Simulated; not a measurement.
# Zr₂Ir: a phonon dispersion with imaginary modes

Zr₂Ir in the tetragonal space group I4/mcm; a = 6.460 Å and c = 5.654 Å. The phonons were computed with PBEsol by linear response on a 4 × 4 × 4 mesh of wavevectors (a plane-wave cutoff of 420 eV and 8 × 8 × 8 k-points), at the computed lattice constants.

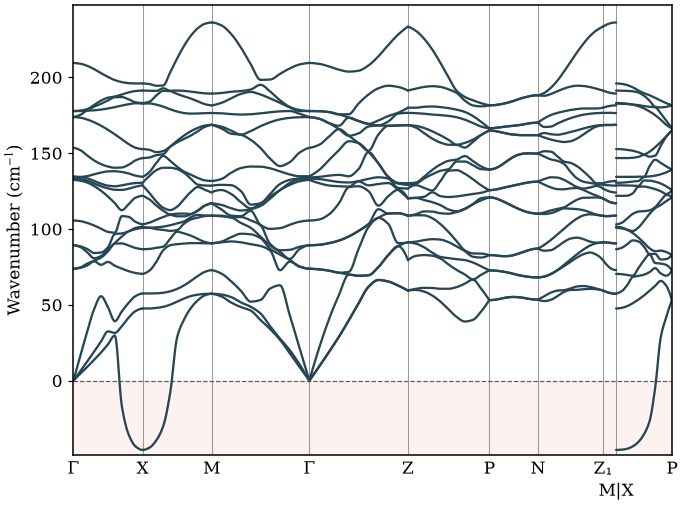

What lies below zero in the plot are imaginary frequencies. One branch dips below zero; the softest mode has 45.7i cm⁻¹, at X. In the harmonic approximation the energy therefore falls when the atoms are displaced along that mode, so this structure of Zr₂Ir isn't a minimum of the energy with PBEsol. In it Ir has 63 % of the kinetic energy.

Run time: 16 s on 1 × NVIDIA GB200 with 16 threads of Arm Neoverse V2, shared host (DFPT phonons, PBEsol, Zr2Ir, 6 atoms, k-mesh 8×8×8, cutoff 420 eV, q-mesh 4×4×4).
